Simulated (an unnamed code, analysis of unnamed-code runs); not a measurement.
# Optical absorption band of the F centre in CaF2 (PBE0 with 0.4 exact exchange on PBE structures), part 2 of 2

How near does this set-up come to the measured optical absorption band? Subject: F centre in CaF2. Set-up: PBE0 with 0.4 exact exchange on PBE structures, 96-site cell, PBE lattice, 420 eV, k: the zone centre alone. The model is a cell of 96 host atoms with 1 F taken out. The excitation energy is a difference of total energies with one electron moved up within one spin channel. The share of exact exchange is raised towards the value that wide-gap hosts need.

unnamed code; PBE0 with 0.4 exact exchange on PBE structures, 96-site cell, PBE lattice, 420 eV, k: the zone centre alone.

So far: The structure; Relaxation, charge 0.

## 3. Ground state

Both spins' levels are needed to pick the two between which the electron moves, so the ground state is solved with empty bands.

This step: plane-wave PAW DFT, PBE0 form with 0.4 exact exchange; single point of a defect supercell on the structure relaxed with PBE.

The input, ground/input.yaml:

```yaml
crystal:
  lattice:
    - [11.02087041, 0.0, 0.0]
    - [0.0, 11.02087041, 0.0]
    - [0.0, 0.0, 11.02087041]
  atoms:
    - { symbol: Ca, position: [4.337e-05, 4.337e-05, 4.337e-05] }
    - { symbol: Ca, position: [0.000441324, 0.25004043, 0.25004043] }
[... 3 atom lines left out ...]
    - { symbol: F, position: [0.127552254, 0.375, 0.375] }
    - { symbol: F, position: [0.375, 0.127552254, 0.375] }
    - { symbol: F, position: [0.375, 0.375, 0.127552254] }
[... 6 atom lines left out ...]
    - { symbol: Ca, position: [0.248080091, 0.248080091, 0.501919909] }
[... 3 atom lines left out ...]
    - { symbol: F, position: [0.375, 0.375, 0.622447746] }
[... 6 atom lines left out ...]
    - { symbol: Ca, position: [0.248080091, 0.501919909, 0.248080091] }
[... 3 atom lines left out ...]
    - { symbol: F, position: [0.375, 0.622447746, 0.375] }
[... 15 atom lines left out ...]
    - { symbol: F, position: [0.375532344, 0.625500271, 0.625500271] }
[... 2 atom lines left out ...]
    - { symbol: Ca, position: [0.501919909, 0.248080091, 0.248080091] }
[... 3 atom lines left out ...]
    - { symbol: F, position: [0.622447746, 0.375, 0.375] }
[... 15 atom lines left out ...]
    - { symbol: F, position: [0.625500271, 0.375532344, 0.625500271] }
[... 14 atom lines left out ...]
    - { symbol: Ca, position: [0.501919909, 0.501919909, 0.501919909] }
[... 10 atom lines left out ...]
    - { symbol: F, position: [0.875, 0.875, 0.875] }
basis:
  ecutwfc: 420
  xc_grid: 2
hamiltonian:
  xc: { preset: pbe0, exx: 0.4 }
kpoints:
  mp_grid: { grid: [1, 1, 1] }
magnetization:
  spin_polarized: true
  initial_magnetization: 1
  spin_locking: { lock_magnetization: hard }
scf:
  occupations: { method: fermi_dirac, width: 0.01 }
  max_iter: 120
  n_extra_bands: 30
  lower_state_search: "off"
output:
  forces: true
  eigenvalues: true
checkpoint:
  read: "../relax.run"
  write: "../ground.run"
  compress: false
  write_wavefunctions: true
  write_every: 100000
```

Command:

```bash
$ dft run input.yaml --threads 4 --pin off --max-ram 14131MiB --backend cpu --events-out ev --progress --plain --runs-dir out
```

Numbers of over 12 decimals in the logs are rounded to 6 here.

The program printed:

```text
[...]
Warning: the band count 411 (scf.n_extra_bands) hosts the net moment |M| = 1.0000 μB (N_el = 761) but caps the reachable moment at 2·n_bands − N_el = 61.0000 μB, below the 476 bands that the automatic rule leaves for it — a moment growing past the seed, or [...]
Warning: checkpoint.read: hamiltonian.xc differs: saved pbe, current {"exchange":"pbe","correlation":"pbe","exx":{"coeff":0.4,"omega":null}}; the SCF iterates under this deck's functional from the saved state
[...]
Crystal: 95 atoms, lattice volume = 1338.590 Å³
Basis set: ecut = 420 eV, 26145 PW (Γ), exchange–correlation on 150×150×150 points (8 copies of the dense FFT grid, shifted against one another)
Bands: 411, of which v1, the nominal top of the filled ones, is band 381 counted from 1 (380 counted from 0)
Symmetry: 24 space group operations
[...]
k-points: 1
[...]
Fermi energy:    9.088906 (↑ 9.468954, ↓ 5.298150) eV
[...]
--- Forces (eV/Å), atoms counted from 1 ---
  atom   1  Ca     0.00249271     0.00249271     0.00249271
  atom   2  Ca     0.00561048     0.00345877     0.00345877
  [... 3 atoms left out ...]
  atom   6  F     -0.09806829     0.00000000     0.00000000
  atom   7  F     -0.00000000    -0.09806829     0.00000000
  atom   8  F     -0.00000000     0.00000000    -0.09806829
  [... 6 atoms left out ...]
  atom  15  Ca    -0.00009246    -0.00009246     0.00009246
  [... 3 atoms left out ...]
  atom  19  F     -0.00000000    -0.00000000     0.09806829
  [... 6 atoms left out ...]
  atom  26  Ca    -0.00009246     0.00009246    -0.00009246
  [... 3 atoms left out ...]
  atom  30  F     -0.00000000     0.09806829     0.00000000
  [... 18 atoms left out ...]
  atom  49  Ca     0.00009246    -0.00009246    -0.00009246
  [... 3 atoms left out ...]
  atom  53  F      0.09806829     0.00000000     0.00000000
  [... 30 atoms left out ...]
  atom  84  Ca     0.00009246     0.00009246     0.00009246
  [... 11 atoms left out ...]
  max |Σ_I F_I| component: 2.60e-18 eV/Å
--- Band table (eV) ---
[...]
[key lines of the parts left out:]
Magnetization: 1.0000 μB (381.0000 up, 380.0000 down)
Free energy (F): -109316.593572 eV
```

Elapsed: 17 min, on 4 threads of Arm Neoverse V2, shared host; peak memory 5.3 GiB; 68 min of CPU time.

Reading the cycles: dr2 is the Hartree energy of the density residual (eV), the measure of convergence; HF is the Harris–Foulkes estimate of the energy, which meets the free energy F at convergence.

This step gave:

```
free energy                           : -109316.5936 eV
total moment                          : 1 μB
integral of the absolute spin density : 1.022 μB
spin contamination                    : 2.68e-4
```

## 4. Ground state at the level of the structure

The ground state is solved at the level of the structure too, which shows how far its levels are spread.

This step: plane-wave PAW DFT, PBE; single point of a defect supercell.

ground_geo/input.yaml, as its differences from ground/input.yaml of step 3:

```diff
@@ -36,3 +36,3 @@
 hamiltonian:
-  xc: { preset: pbe0, exx: 0.4 }
+  xc: pbe
 kpoints:
@@ -51,5 +51,6 @@
   eigenvalues: true
+  eigenstates: { localisation: true }
 checkpoint:
   read: "../relax.run"
-  write: "../ground.run"
+  write: "../ground_geo.run"
   compress: false
```

The program printed:

```text
[...]
Crystal: 95 atoms, lattice volume = 1338.590 Å³
Basis set: ecut = 420 eV, 26145 PW (Γ), exchange–correlation on 150×150×150 points (8 copies of the dense FFT grid, shifted against one another)
Bands: 411, of which v1, the nominal top of the filled ones, is band 381 counted from 1 (380 counted from 0)
Symmetry: 24 space group operations
[...]
k-points: 1
[...]
SCF iter   1: F=—  HF=-109261.733422 eV  |F-HF|=—  |Δ(HF+E_count)|=         —  Δρ=5.31e-7 (↑5.31e-7 ↓5.06e-7)  dr2=2.22e-8  dr2_m=1.99e-10  M=1.000 μB ∫|m|=1.009 μB  β_m=0.30  ethr=9.32e-12  ⟨swp⟩=5.0  Hψ=2342  notcnv=0
[...]
SCF iter   2: F=-109261.733422 eV  HF=-109261.733422 eV  |F-HF|=1.91e-8  |Δ(HF+E_count)|=   9.46e-9  Δρ=4.09e-7 (↑4.09e-7 ↓3.68e-7)  dr2=1.46e-8  dr2_m=1.17e-10  M=1.000 μB ∫|m|=1.009 μB  ethr=2.91e-12  ⟨swp⟩=2.5  Hψ=1466  notcnv=0
[...]
--- Forces (eV/Å), atoms counted from 1 ---
  atom   1  Ca     0.00024075     0.00024075     0.00024075
  atom   2  Ca    -0.00567704    -0.00459662    -0.00459662
  [... 3 atoms left out ...]
  atom   6  F      0.00522980     0.00000000     0.00000000
  atom   7  F     -0.00000000     0.00522980    -0.00000000
  atom   8  F     -0.00000000     0.00000000     0.00522980
  [... 6 atoms left out ...]
  atom  15  Ca     0.01067378     0.01067378    -0.01067378
  [... 3 atoms left out ...]
  atom  19  F     -0.00000000     0.00000000    -0.00522980
  [... 6 atoms left out ...]
  atom  26  Ca     0.01067378    -0.01067378     0.01067378
  [... 3 atoms left out ...]
  atom  30  F     -0.00000000    -0.00522980    -0.00000000
  [... 18 atoms left out ...]
  atom  49  Ca    -0.01067378     0.01067378     0.01067378
  [... 3 atoms left out ...]
  atom  53  F     -0.00522980     0.00000000     0.00000000
  [... 30 atoms left out ...]
  atom  84  Ca    -0.01067378    -0.01067378    -0.01067378
  [... 11 atoms left out ...]
  max |Σ_I F_I| component: 6.94e-18 eV/Å
--- Band table (eV) ---
[...]
[key lines of the parts left out:]
SCF converged after 2 iterations
Magnetization: 1.0000 μB (381.0000 up, 380.0000 down)
Free energy (F): -109261.733422 eV
Fermi energy:    9.086890 (↑ 9.455807, ↓ 6.306584) eV
```

Elapsed: 19 s, on 4 threads; peak memory 2.9 GiB.

This step gave:

```
free energy                           : -109261.7334 eV
total moment                          : 1 μB
integral of the absolute spin density : 1.012 μB
spin contamination                    : 4.60e-4
```

From eigenstates.tsv, first k-point; energies on the run's zero. The participation number counts the atoms that a state is spread over, of 95; bands count from 0.

```
spin  band  energy (eV)  occupation  participation  largest share on  share
down   374        2.930        1.00           49.8               F23   0.03
down   375        2.930        1.00           50.6               F35   0.03
down   376        2.930        1.00           49.2               F23   0.03
down   377        3.005        1.00           60.1               F91   0.02
down   378        3.005        1.00           60.1               F79   0.02
down   379        3.005        1.00           60.0               F29   0.02
down   380        9.597        0.00           19.2              Ca15   0.09
down   381       10.513        0.00           56.3              Ca15   0.05
down   382       11.016        0.00           52.4              Ca49   0.06
down   383       11.016        0.00           53.0              Ca15   0.06
down   384       11.016        0.00           59.0              Ca15   0.05
  up   375        2.929        1.00           49.4               F35   0.03
  up   376        2.929        1.00           48.8               F33   0.02
  up   377        3.004        1.00           59.6               F90   0.02
  up   378        3.004        1.00           59.6               F66   0.02
  up   379        3.004        1.00           59.5               F17   0.02
  up   380        8.576        1.00           10.4              Ca15   0.14
  up   381       10.335        0.00           89.4              Ca15   0.02
  up   382       10.942        0.00           32.3              Ca84   0.09
  up   383       10.942        0.00           32.0              Ca49   0.09
  up   384       10.942        0.00           32.4              Ca15   0.09
  up   385       11.213        0.00           52.3              Ca37   0.05
```

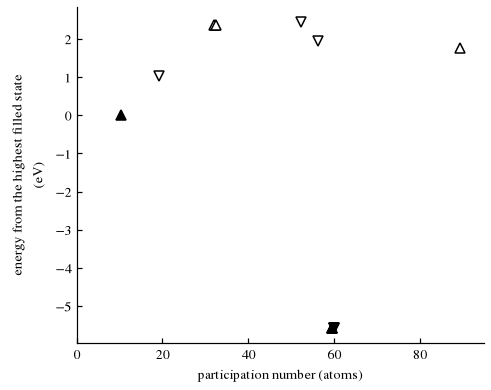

States next to the filling edge at the first k-point: energy against spread. Filled marks are occupied, open marks empty; triangles up and down are the spins.

Under PBE at the zone centre alone, the highest filled state is spin up, spread over 10 of 95 atoms, and the lowest empty one, 1.02 eV above it, is spin down, spread over 19 of 95 atoms.

The atoms' spheres hold 0.21 of the 1 μB, none over 0.03 μB.

## 5. Excited state at the ground state's structure

One electron is moved to the upper level and held there by its overlap; at the ground state's structure the energy difference is the vertical absorption.

This step: plane-wave PAW DFT, PBE0 form with 0.4 exact exchange; single point of a defect supercell on the structure relaxed with PBE.

excited/input.yaml, as its differences from ground_geo/input.yaml of step 4:

```diff
@@ -36,3 +36,3 @@
 hamiltonian:
-  xc: pbe
+  xc: { preset: pbe0, exx: 0.4 }
 kpoints:
@@ -44,4 +44,9 @@
 scf:
-  occupations: { method: fermi_dirac, width: 0.01 }
-  max_iter: 120
+  occupations:
+    method: fermi_dirac
+    width: 0.01
+    excite:
+      from: { channel: up, k: 0, band: v1, track: overlap }
+      to: { channel: up, k: 0, band: [c2, c4], track: overlap }
+  max_iter: 150
   n_extra_bands: 30
@@ -50,7 +55,5 @@
   forces: true
-  eigenvalues: true
-  eigenstates: { localisation: true }
 checkpoint:
-  read: "../relax.run"
-  write: "../ground_geo.run"
+  read: "../ground.run"
+  write: "../excited.run"
   compress: false
```

The program printed:

```text
[...]
Warning: checkpoint.read: where the exact-exchange loop starts from the saved orbitals it accepts no state on its first cycle, because this run fills its levels by another recipe than the state's run did (scf.occupations, or the total moment that [...]
[...]
Crystal: 95 atoms, lattice volume = 1338.590 Å³
Basis set: ecut = 420 eV, 26145 PW (Γ), exchange–correlation on 150×150×150 points (8 copies of the dense FFT grid, shifted against one another)
Bands: 411, of which v1, the nominal top of the filled ones, is band 381 counted from 1 (380 counted from 0)
Symmetry: 24 space group operations
[...]
k-points: 1
Excitation: hole v1 ↑ at k 0, (0, 0, 0); particle c2 to c4 ↑ at k 0, (0, 0, 0); 1.000000e0 electrons a cell; the bands as a deck names them, k counted from 0 among the points solved; in brackets its point in fractional reciprocal coordinates
[...]
[... 3 atoms left out ...]
  atom   6  F      0.23877674     0.00000000     0.00000000
  atom   7  F     -0.00000000     0.23877674    -0.00000000
  atom   8  F     -0.00000000     0.00000000     0.23877674
  [... 6 atoms left out ...]
  atom  15  Ca    -0.40728036    -0.40728036     0.40728036
  [... 3 atoms left out ...]
  atom  19  F     -0.00000000     0.00000000    -0.23877674
  [... 6 atoms left out ...]
  atom  26  Ca    -0.40728036     0.40728036    -0.40728036
  [... 3 atoms left out ...]
  atom  30  F     -0.00000000    -0.23877674     0.00000000
  [... 18 atoms left out ...]
  atom  49  Ca     0.40728036    -0.40728036    -0.40728036
  [... 3 atoms left out ...]
  atom  53  F     -0.23877674     0.00000000     0.00000000
  [... 30 atoms left out ...]
  atom  84  Ca     0.40728036     0.40728036     0.40728036
  [... 11 atoms left out ...]
  max |Σ_I F_I| component: 6.32e-16 eV/Å
--- Band table (eV) ---
[...]
guard bands above this table: 26 of the run's 411 bands, where the rule asks 38: the bands that hold charge and the lowest empty level above them stay in the table. [...]
[key lines of the parts left out:]
Converged-ψ floor refinement (derivative, response, wavefunction or occupation consumer): ⟨swp⟩=2.0  Hψ=1585  notcnv=0
Magnetization: 1.0000 μB (381.0000 up, 380.0000 down)
Free energy (F): -109312.859945 eV
Fermi energy:    4.823806 (↑ 5.732621, ↓ 4.821201) eV  (of the remaining states, beside the excitation)
```

It took 18 min on 4 threads; peak memory 5.4 GiB.

Read from the output:

| Quantity | Value |
| --- | --- |
| free energy | -109312.8599 eV |
| total moment | 1 μB |
| integral of the absolute spin density | 1.009 μB |
| spin contamination | 3.73e-4 |

## 6. Results

```yaml
difference_of_the_two_kohn_sham_levels: 5.22 eV
vertical_absorption_energy: 3.73 eV
time_of_the_whole_chain: 37 min on 4 threads
```

**Reading.** Vertical absorption energy: computed 3.73 eV, measured 3.3 eV; 0.43 eV above the measurement. The measured peak is a vertical transition broadened by phonons. Limits: the structure comes from another functional than the final numbers.

[Logs are printed without paths, hosts, clocks, repeated set-up lines and the standing remarks that a program may print on its own settings, such as how far it seeks lower states.]

[Hosts, paths, dates, database ids (printed as entryN), source tags and the programs' standing remarks are cut or masked in the printed files.]

[For some hosts the program warned that the k-mesh of the response run may be too coarse for force constants and the static dielectric constant; such warnings are not shown here.]
